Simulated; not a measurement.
```xyz
4
Lattice="3.9795 0.0000 0.0000 0.0000 3.9795 0.0000 0.0000 0.0000 3.9795" Properties=species:S:1:pos:R:3 pbc="T T T"
Mo    0.0000    0.0000    0.0000
Pt    1.9898    1.9898    0.0000
Pt    1.9898    0.0000    1.9898
Pt    0.0000    1.9898    1.9898
```

Space group Pm-3m; a structure from a database of computed crystals, not necessarily the ambient phase; computed pressure about −8 GPa in this cell; computed without spin polarisation.

Method: DFT, r2SCAN, PAW with the program's default frozen-core files, scalar-relativistic.

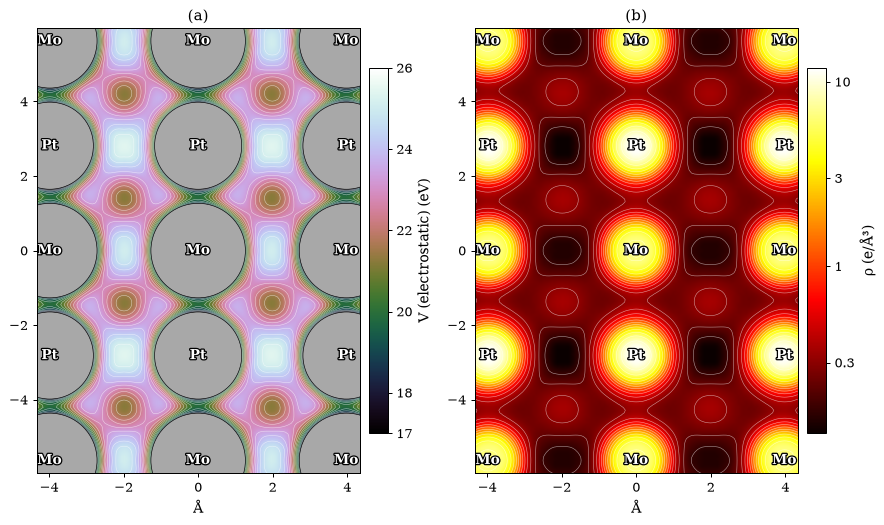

MoPt3. (a) electrostatic potential energy of an electron; (b) valence pseudo-density on the (101) plane of the conventional cell. Grey discs cover the atomic cores in the potential map.

The density is the valence pseudo-density of a PAW calculation; it isn't the true density close to the nuclei.

Question: Read the bonding off the picture.

Answer: Atoms in the plane: Mo and Pt.
Mo–Pt (2.81 Å): ρ at the midpoint is about 0.34 e/Å³.
Between the atoms the lowest density in this plane is 0.12 e/Å³.
Outside the cores the potential energy rises away from the atoms and is highest about 2.0 Å from the nearest atoms; its zero is arbitrary.

Cost: the run behind this (4 atoms in its input) needed 6.5 s (wall time) on 2 threads of Intel Xeon Platinum 8259CL (Skylake/Cascade Lake), with a peak memory of 0.57 GiB. Launch command: `dft run input.yaml --threads 2 --pin off --max-ram 6144MiB --backend cpu --events-out ev --progress --plain --runs-dir out`. The host was shared, and the program was a development build.
